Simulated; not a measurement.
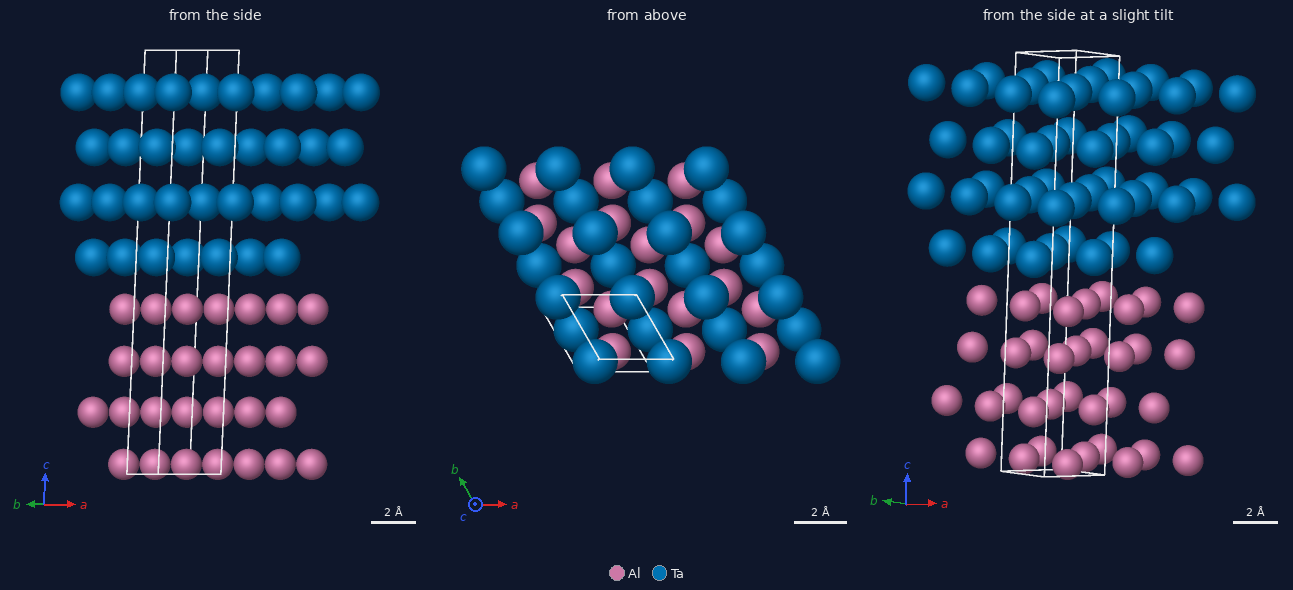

A spheres-only picture of a periodic stack of two materials, seen from the side, from above and from the side at a slight tilt; the box is the simulation cell in a reduced setting, and 3×3 cells are drawn in the plane (a layer on the cell's face shows at both ends).

Question: Which materials form the stack, and in what orientation?

Answer: Al (1 1 1) (Fm-3m, 4 atoms) and Ta (1 1 1) (Fm-3m, 4 atoms).

Question: Give the in-plane cell and the period of the stack.

Answer: The in-plane vectors are 2.86 and 2.86 Å long, those of Al, to which Ta is strained; the stack repeats after 19.3 Å.

The atoms and the stacking vector were relaxed with the program, DFT PBE, scalar-relativistic, plane waves, PAW, the in-plane cell held. The two parents, named as they started, are listed structures, not always the stable forms, and thin layers can change their stacking on relaxation.

The PBE cell relaxation behind this (8 atoms in its input) took 3.6 min (wall time) on one thread of Intel Xeon Platinum 8259CL (Skylake/Cascade Lake), with a peak memory of 0.7 GiB. The host was shared with other jobs. The program was a development build.
